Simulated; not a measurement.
# BaAlSiH: spectra, masses and deformation potentials

Aim: levels on a fine mesh, and what follows from them: optical spectra of independent particles, band edges or the Fermi surface. Runs: cell and atoms relaxed (PAW); reference run (PAW); unstrained (PAW); all lengths changed by -0.5 % (PAW); all lengths changed by +0.5 % (PAW); z strained by -0.5 %, x and y held (PAW); z strained by +0.5 %, x and y held (PAW); equal xy, yz and zx engineering shears of -0.5 % (PAW); equal xy, yz and zx engineering shears of +0.5 % (PAW).

Computed with an electronic-structure code (DFT PBEsol, frozen-core PAW, scalar-relativistic unless said, unless a step's input says otherwise).

1 further run of the same task is left out (set aside as unsound or not needed). Runs told in other sessions of the task aren't counted.

**1. Starting point**

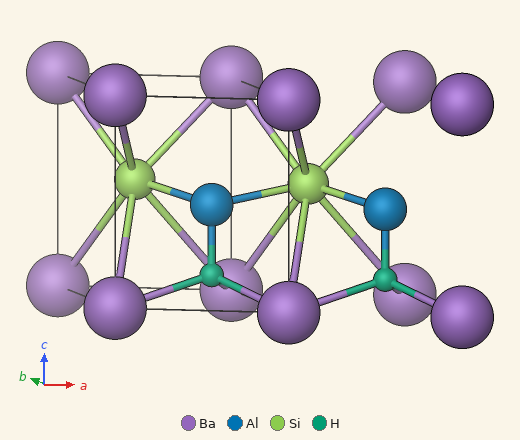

Start, viewed slightly off an axis; barium purple, aluminium blue, silicon green, hydrogen teal. 2×1×1 cells are drawn. Atoms on the faces are drawn again on the opposite ones.

Coordinates:

```cif
data_structure
_symmetry_space_group_name_H-M 'P3m1'
_symmetry_Int_Tables_number 156
_cell_length_a 4.3342
_cell_length_b 4.3342
_cell_length_c 5.2626
_cell_angle_alpha 90.000
_cell_angle_beta 90.000
_cell_angle_gamma 120.000
_cell_volume 85.62
loop_
_atom_site_label
_atom_site_type_symbol
_atom_site_symmetry_multiplicity
_atom_site_Wyckoff_symbol
_atom_site_fract_x
_atom_site_fract_y
_atom_site_fract_z
_atom_site_occupancy
Ba1 Ba 1 a 0.00000 0.00000 0.00044 1
Al1 Al 1 c 0.66667 0.33333 0.46525 1
Si1 Si 1 b 0.33333 0.66667 0.54231 1
H1 H 1 c 0.66667 0.33333 0.13491 1
```

Cartesian axes are those of the input's lattice vectors. The structure goes back to a database entry.

**2. Cell and atoms relaxed, PAW**

The input, input.yaml:

```yaml
crystal:
  lattice:
    - [4.33422752038, 0.0, 0.0]
    - [-2.16711376019, 3.75355113843, 0.0]
    - [0.0, 0.0, 5.262552]
  atoms:
    - { symbol: Ba, position: [0.0, 0.0, 0.000436] }
    - { symbol: Al, position: [0.666666666667, 0.333333333333, 0.465248] }
    - { symbol: Si, position: [0.333333333333, 0.666666666667, 0.542307] }
    - { symbol: H, position: [0.666666666667, 0.333333333333, 0.13491] }
kpoints:
  mp_grid: { grid: [10, 10, 6] }
scf:
  occupations: { method: fermi_dirac, width: 0.05 }
hamiltonian:
  xc: pbesol
  pseudopotentials: { kind: paw }
relax:
  f_tol: 0.002
  max_steps: 80
  cell: {}
output:
  forces: true
  stress: true
  write_density: true
  write_potential: true
  elf: true
  volumetric_format: npy
```

Command:

```sh
$ dft run input.yaml --threads 2 --pin off --max-ram 6144MiB --backend cpu --events-out ev --progress --plain --runs-dir out
```

Output, shortened:

```text
[...]
Pseudopotentials: kind: paw
Pseudopotential: Ba, paw, valence charge 10, recommended cutoff 420 eV (normal), Ba.paw
Pseudopotential: Al, paw, valence charge 3, recommended cutoff 420 eV (normal), Al.paw
Pseudopotential: Si, paw, valence charge 4, recommended cutoff 420 eV (normal), Si.paw
Pseudopotential: H, paw, valence charge 1, recommended cutoff 420 eV (normal), H.paw
Functional definition: PBEsol
[...]
Crystal: 4 atoms, lattice volume = 85.615 Å³
Basis set: ecut = 420 eV, 1691 PW (Γ), exchange–correlation on 60×60×72 points (8 copies of the dense FFT grid, shifted against one another)
[...]
relax step   3: F+E_penalty+E_count = -7026.20043824 eV  Δ(F+E_penalty+E_count) = -8.007e-3 eV  max|allowed force component| = 4.105e-1 eV/Å  Δτ_max = 0.1377 Å  P = +0.454 GPa  Ω = 80.685 Å³  energy of the carried Pulay correction = +1.153e-3 eV  (5 SCF iters, dr2 threshold 4.00e-7 eV, accepted)
[...]
relax step   4: F+E_penalty+E_count = -7026.22221696 eV  Δ(F+E_penalty+E_count) = -2.178e-2 eV  max|allowed force component| = 9.867e-2 eV/Å  Δτ_max = 0.0752 Å  P = -0.113 GPa  Ω = 81.447 Å³  energy of the carried Pulay correction = +9.705e-4 eV  (5 SCF iters, dr2 threshold 4.00e-7 eV, accepted)
[...]
SCF iter   1: F=—  HF=-7026.224225 eV  |F-HF|=—  |Δ(HF+E_count)|=         —  Δρ=5.60e-4  dr2=4.66e-4  ethr=2.52e-6  ⟨swp⟩=2.4  Hψ=7306  notcnv=0
```

**3. The output, continued: cell and atoms relaxed by PAW**

Output, continued:

```text
preconditioner: auto → Resta (q_TF=auto, 2.122 Å⁻¹)  ε∞=3.8  [insulator: Δε(μ)=0.681 eV  Ē_g=9.838 eV  σ=0.050 eV  W_gap=1.00  n_scr=20 (ndim 8)  ℏωp=16.5 eV  f_vac=0.000  D(μ)=0.00/eV (n_scr^D=0)  ε∞_Penn≈3.8]
SCF iter   2: F=—  HF=-7026.224125 eV  |F-HF|=—  |Δ(HF+E_count)|=   9.98e-5  Δρ=2.97e-4  dr2=1.02e-4  ethr=2.52e-6  ⟨swp⟩=1.6  Hψ=1080  notcnv=0
SCF iter   3: F=—  HF=-7026.224111 eV  |F-HF|=—  |Δ(HF+E_count)|=   1.41e-5  Δρ=5.12e-5  dr2=2.57e-6  ethr=5.65e-7  ⟨swp⟩=2.1  Hψ=1230  notcnv=0
SCF iter   4: F=-7026.224111 eV  HF=-7026.224111 eV  |F-HF|=5.86e-9  |Δ(HF+E_count)|=   6.28e-8  Δρ=6.33e-6  dr2=3.92e-8  ethr=2.22e-9  ⟨swp⟩=10.0  Hψ=7097  notcnv=0
SCF 5 converged in 4 iterations: F = -7026.224111 eV  dr2 = 3.92e-8
  Residual-converged pass: ⟨swp⟩=1.1  Hψ=1228  notcnv=0  max |occ|·‖R‖ = 7.1e-9 eV (tolerance 1.0e-8 eV)  dr2=3.92e-8  dr2_onsite=1.13e-9  max |Δocc| = 1.7e-12
relax step   5: F+E_penalty+E_count = -7026.22411105 eV  Δ(F+E_penalty+E_count) = -1.894e-3 eV  max|allowed force component| = 5.143e-2 eV/Å  Δτ_max = 0.0211 Å  P = +0.003 GPa  Ω = 81.248 Å³  energy of the carried Pulay correction = +1.018e-3 eV  (4 SCF iters, dr2 threshold 4.00e-7 eV, accepted)
Crystal: 4 atoms, lattice volume = 81.214 Å³
iter 1 solved again at ethr=1.48e-7 eV; its pass at ethr=3.10e-3 eV (dr2=2.67e-5 eV) is discarded
SCF iter   1: F=—  HF=-7026.224258 eV  |F-HF|=—  |Δ(HF+E_count)|=         —  Δρ=1.78e-4  dr2=2.81e-5  ethr=1.48e-7  ⟨swp⟩=2.5  Hψ=7116  notcnv=0
preconditioner: auto → Resta (q_TF=auto, 2.122 Å⁻¹)  ε∞=3.8  [insulator: Δε(μ)=0.666 eV  Ē_g=9.838 eV  σ=0.050 eV  W_gap=1.00  n_scr=20 (ndim 8)  ℏωp=16.5 eV  f_vac=0.000  D(μ)=0.00/eV (n_scr^D=0)  ε∞_Penn≈3.8]
SCF iter   2: F=—  HF=-7026.224254 eV  |F-HF|=—  |Δ(HF+E_count)|=   3.99e-6  Δρ=9.26e-5  dr2=6.92e-6  ethr=1.48e-7  ⟨swp⟩=1.3  Hψ=1015  notcnv=0
SCF iter   3: F=—  HF=-7026.224252 eV  |F-HF|=—  |Δ(HF+E_count)|=   1.43e-6  Δρ=1.25e-5  dr2=1.65e-7  ethr=9.18e-10  ⟨swp⟩=8.9  Hψ=6780  notcnv=0
SCF iter   4: F=-7026.224252 eV  HF=-7026.224252 eV  |F-HF|=1.40e-10  |Δ(HF+E_count)|=   1.06e-8  Δρ=2.30e-6  dr2=5.17e-9  ethr=9.18e-10  ⟨swp⟩=8.0  Hψ=5736  notcnv=0
SCF 6 converged in 4 iterations: F = -7026.224252 eV  dr2 = 5.17e-9
relax step   6: F+E_penalty+E_count = -7026.22425228 eV  Δ(F+E_penalty+E_count) = -1.412e-4 eV  max|allowed force component| = 2.615e-2 eV/Å  Δτ_max = 0.0043 Å  P = +0.026 GPa  Ω = 81.214 Å³  energy of the carried Pulay correction = +1.026e-3 eV  (4 SCF iters, dr2 threshold 1.65e-7 eV, accepted)
Crystal: 4 atoms, lattice volume = 81.223 Å³
iter 1 solved again at ethr=5.75e-8 eV; its pass at ethr=3.10e-3 eV (dr2=1.03e-5 eV) is discarded
SCF iter   1: F=—  HF=-7026.224311 eV  |F-HF|=—  |Δ(HF+E_count)|=         —  Δρ=1.21e-4  dr2=1.11e-5  ethr=5.75e-8  ⟨swp⟩=2.1  Hψ=6736  notcnv=0
preconditioner: auto → Resta (q_TF=auto, 2.122 Å⁻¹)  ε∞=3.8  [insulator: Δε(μ)=0.666 eV  Ē_g=9.837 eV  σ=0.050 eV  W_gap=1.00  n_scr=20 (ndim 8)  ℏωp=16.5 eV  f_vac=0.000  D(μ)=0.00/eV (n_scr^D=0)  ε∞_Penn≈3.8]
SCF iter   2: F=—  HF=-7026.224308 eV  |F-HF|=—  |Δ(HF+E_count)|=   2.76e-6  Δρ=6.39e-5  dr2=3.05e-6  ethr=5.75e-8  ⟨swp⟩=1.0  Hψ=941  notcnv=0
SCF iter   3: F=-7026.224307 eV  HF=-7026.224307 eV  |F-HF|=4.48e-9  |Δ(HF+E_count)|=   8.59e-7  Δρ=4.50e-6  dr2=2.26e-8  ethr=2.37e-10  ⟨swp⟩=8.0  Hψ=6679  notcnv=0
SCF 7 converged in 3 iterations: F = -7026.224307 eV  dr2 = 2.26e-8
relax step   7: F+E_penalty+E_count = -7026.22430707 eV  Δ(F+E_penalty+E_count) = -5.479e-5 eV  max|allowed force component| = 8.885e-3 eV/Å  Δτ_max = 0.0018 Å  P = +0.005 GPa  Ω = 81.223 Å³  energy of the carried Pulay correction = +1.024e-3 eV  (3 SCF iters, dr2 threshold 4.27e-8 eV, accepted)
iter 1 solved again at ethr=1.66e-8 eV; its pass at ethr=3.10e-3 eV (dr2=2.99e-6 eV) is discarded
SCF iter   1: F=—  HF=-7026.224317 eV  |F-HF|=—  |Δ(HF+E_count)|=         —  Δρ=6.55e-5  dr2=3.30e-6  ethr=1.66e-8  ⟨swp⟩=2.1  Hψ=7099  notcnv=0
preconditioner: auto → Resta (q_TF=auto, 2.122 Å⁻¹)  ε∞=3.8  [insulator: Δε(μ)=0.667 eV  Ē_g=9.837 eV  σ=0.050 eV  W_gap=1.00  n_scr=20 (ndim 8)  ℏωp=16.5 eV  f_vac=0.000  D(μ)=0.00/eV (n_scr^D=0)  ε∞_Penn≈3.8]
SCF iter   2: F=—  HF=-7026.224316 eV  |F-HF|=—  |Δ(HF+E_count)|=   1.62e-6  Δρ=3.59e-5  dr2=9.89e-7  ethr=1.66e-8  ⟨swp⟩=1.0  Hψ=945  notcnv=0
SCF iter   3: F=—  HF=-7026.224316 eV  |F-HF|=—  |Δ(HF+E_count)|=   2.64e-7  Δρ=2.84e-6  dr2=8.26e-9  ethr=5.50e-9  ⟨swp⟩=2.3  Hψ=1291  notcnv=0
SCF iter   4: F=-7026.224316 eV  HF=-7026.224316 eV  |F-HF|=9.19e-11  |Δ(HF+E_count)|=  4.00e-10  Δρ=9.21e-7  dr2=7.96e-10  ethr=2.74e-11  ⟨swp⟩=7.8  Hψ=5389  notcnv=0
SCF 8 converged in 4 iterations: F = -7026.224316 eV  dr2 = 7.96e-10
relax step   8: F+E_penalty+E_count = -7026.22431559 eV  Δ(F+E_penalty+E_count) = -8.517e-6 eV  max|allowed force component| = 1.366e-4 eV/Å  Δτ_max = 0.0010 Å  P = +0.002 GPa  Ω = 81.223 Å³  energy of the carried Pulay correction = +1.024e-3 eV  (4 SCF iters, dr2 threshold 4.93e-9 eV, accepted)
Initial wavefunctions: pseudopotential atomic-orbital guess (no wavefunctions were taken with the density)
iter 1 solved again at ethr=2.96e-7 eV; its pass at ethr=3.10e-3 eV (dr2=5.32e-5 eV) is discarded
SCF iter   1: F=—  HF=-7026.223516 eV  |F-HF|=—  |Δ(HF+E_count)|=         —  Δρ=6.15e-5  dr2=3.03e-7  ethr=2.96e-7  ⟨swp⟩=3.1  Hψ=9624  notcnv=0
SCF iter   2: F=—  HF=-7026.223515 eV  |F-HF|=—  |Δ(HF+E_count)|=   5.32e-7  Δρ=3.16e-5  dr2=7.60e-8  ethr=1.69e-9  ⟨swp⟩=2.1  Hψ=1475  notcnv=0
SCF iter   3: F=—  HF=-7026.223516 eV  |F-HF|=—  |Δ(HF+E_count)|=   4.55e-7  Δρ=1.45e-6  dr2=8.01e-10  ethr=4.22e-10  ⟨swp⟩=2.2  Hψ=1286  notcnv=0
SCF iter   4: F=—  HF=-7026.223516 eV  |F-HF|=—  |Δ(HF+E_count)|=  5.52e-10  Δρ=3.73e-7  dr2=8.83e-11  ethr=4.45e-12  ⟨swp⟩=2.3  Hψ=1349  notcnv=0
SCF iter   5: F=-7026.223516 eV  HF=-7026.223516 eV  |F-HF|=9.09e-13  |Δ(HF+E_count)|=  2.00e-11  Δρ=4.60e-8  dr2=1.72e-12  ethr=1.00e-12  ⟨swp⟩=6.5  Hψ=4871  notcnv=0
SCF 9 converged in 5 iterations: F = -7026.223516 eV  dr2 = 1.72e-12
relax step   9: F+E_penalty+E_count = -7026.22351554 eV  Δ(F+E_penalty+E_count) = +8.000e-4 eV  max|allowed force component| = 3.054e-4 eV/Å  Δτ_max = 0.0000 Å  P = -0.012 GPa  Ω = 81.223 Å³  stress off target by 1.74e-2 GPa  SCF on the basis re-selected at this cell (its energy is not comparable with the rows above)  (5 SCF iters)
basis re-selected at this cell: Δ(F+E_penalty+E_count) = +8.000e-4 eV, ΔP = -0.014 GPa vs the last step (what re-selecting the basis moved, of the pressure what is left beyond the Pulay correction that the steps carried, after the strain that the cell walked since its last selection, with what the two solves' SCF thresholds leave and, on support functions, any second-order correction that the steps lacked; it is no measure of the basis error at this ecutwfc). This SCF's stress stands 1.74e-2 GPa from its target on what of the cell is left free (relax.cell.stress_tol is 5.00e-2 GPa) and its largest allowed force component is 3.05e-4 eV/Å (relax.f_tol is 2.00e-3 eV/Å): within both
SCF converged after 5 iterations
Free energy (F): -7026.223516 eV
Harris-Foulkes:  -7026.223516 eV  (|F-HF|=9.09e-13)
Internal energy: -7026.223500 eV  (E = F + TS)
E sigma→0 (E₀):  -7026.223508 eV
Entropy (-TS):   -0.000015 eV (-0.004 meV/atom)
Fermi energy:    7.524230 eV
--- Per-component energies (eV) ---
  E_band       = -32.722350
  E_kinetic    = 245.486573
  E_local      = -306.415719  (includes V_loc(G=0)·N_el)
  E_nonlocal   = 96.230980
  E_hartree    = 99.687998
  E_xc         = -270.161158
  E_vxc        = -223.686900  (∫ρ·V_xc dr)
  E_paw        = -6094.704051  (= ΣΔE_a)
  E_vpaw       = -43.712098  (= ΣTr[D̂ρ^β])
  E_aug_tail   = -0.001181  (compensation charges beyond the density's cutoff)
  E_ewald      = -796.549075
  E_core_change = 0.202133  (= ΣΔE_core)
  E_smearing   = -0.000015  (= −TS)
  E_closure    = 0.000000  (closes the sum)
  Σ components = -7026.223516   (vs F -7026.223516, Δ=0.00e0)
--- Forces (eV/Å), atoms counted from 1 ---
  atom   1  Ba    -0.00000000     0.00000000    -0.00016290
  atom   2  Al     0.00000000    -0.00000000     0.00030535
  atom   3  Si    -0.00000000     0.00000000     0.00009789
  atom   4  H     -0.00000000     0.00000000    -0.00024053
  max |Σ_I F_I| component: 1.94e-7 eV/Å
--- Stress (GPa, compression-positive) ---
       -0.009599       0.000000      -0.000000
        0.000000      -0.009599      -0.000000
       -0.000000      -0.000000      -0.017428
  P = ⅓ Tr σ = -0.0122 GPa (-0.122 kbar)
--- Band table (eV; the first three rows and the last of 72) ---
  k-point 0: bands = ["-19.7913", "-5.2219", "-4.8039", "-4.8039", "-1.6109", "3.2386", "6.5211", "6.6338", "6.6338", "8.5155", "10.2709", "10.2709", "11.5230"]
  k-point 1: bands = ["-19.7901", "-5.3156", "-4.8009", "-4.8009", "-1.3773", "2.9754", "6.6739", "6.7112", "6.7112", "8.6660", "9.7260", "9.7260", "10.9467"]
  k-point 2: bands = ["-19.7877", "-5.4832", "-4.7949", "-4.7949", "-0.8666", "2.4085", "6.8911", "6.8911", "7.0235", "9.0144", "9.1450", "9.1450", "10.1287"]
  k-point 71: bands = ["-19.7251", "-5.4070", "-5.1945", "-5.1832", "0.3368", "1.5244", "4.2390", "5.0355", "6.7537", "10.4178", "11.0743", "11.7165", "11.9251"]
--- Relaxed structure (8 steps of the walk, 8 accepted, 1 SCFs on fresh bases) ---
  F+E_penalty+E_count = -7026.22351554 eV   max|allowed force component| = 3.054e-4 eV/Å   (the final SCF, on the basis selected at the relaxed cell)
  cell:  # Å, volume = 81.2231 Å³
    - [4.299074598652384, -5.0505356664519035e-34, -1.8939508749194638e-34]
    - [-2.149537299326192, 3.723107815197354, 4.359242428866024e-33]
    - [-2.2996058508336625e-34, 5.9789752121675226e-33, 5.074569671723075]
  atoms:
    - { symbol: Ba, position: [1.3877787807814463e-17, -1.8503717077081726e-17, 0.0048493970141286445] }
    - { symbol: Al, position: [0.6666666666666666, 0.3333333333333333, 0.46892619785316275] }
    - { symbol: Si, position: [0.3333333333333333, 0.6666666666666665, 0.5444692407402086] }
    - { symbol: H, position: [0.6666666666666666, 0.3333333333333333, 0.1246561643925] }
```

It took 18 s on 2 threads of AMD EPYC 9R45 (Zen 5), shared host; peak memory 0.52 GiB.

The steps of the relaxation:

| step | energy from step 1 (eV/cell) | largest force component (eV/Å) | pressure (GPa) | volume (Å³) |
| --- | --- | --- | --- | --- |
| 1 | 0.0000 | 0.1199 | -2.18 | 85.62 |
| 2 | -0.0055 | 0.3642 | 1.69 | 79.01 |
| 3 | -0.0135 | 0.4105 | 0.45 | 80.68 |
| 4 | -0.0352 | 0.0987 | -0.11 | 81.45 |
| 5 | -0.0371 | 0.0514 | 0.00 | 81.25 |
| 6 | -0.0373 | 0.0261 | 0.03 | 81.21 |
| 7 | -0.0373 | 0.0089 | 0.00 | 81.22 |
| 8 | -0.0373 | 0.0001 | 0.00 | 81.22 |
| 9 | -0.0365 | 0.0003 | -0.01 | 81.22 |

Step 1 is the start. Step 9 repeats the geometry before on a plane-wave basis chosen anew for that cell, so the energy can jump there without any move; the table keeps such jumps.

| input's cell | before | after | change |
| --- | --- | --- | --- |
| a (Å) | 4.334 | 4.299 | -0.8 % |
| b (Å) | 4.334 | 4.299 | -0.8 % |
| c (Å) | 5.263 | 5.075 | -3.6 % |
| volume (Å³/atom) | 21.40 | 20.31 | -5.1 % |

Largest move: H4, 0.05 Å, apart from the change of the cell.

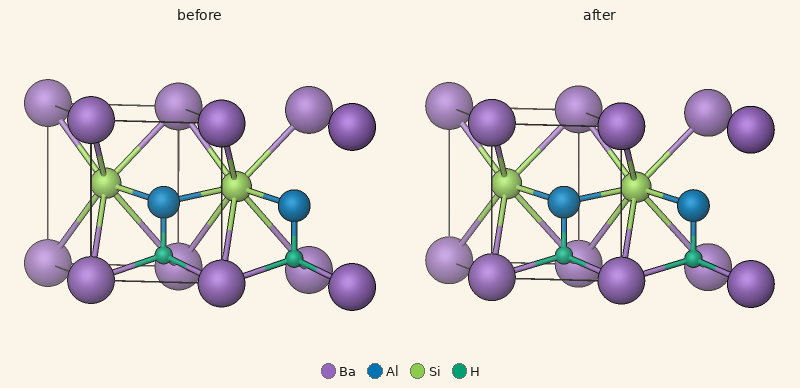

Before and after, at one scale.

[end of part 1 of 3]
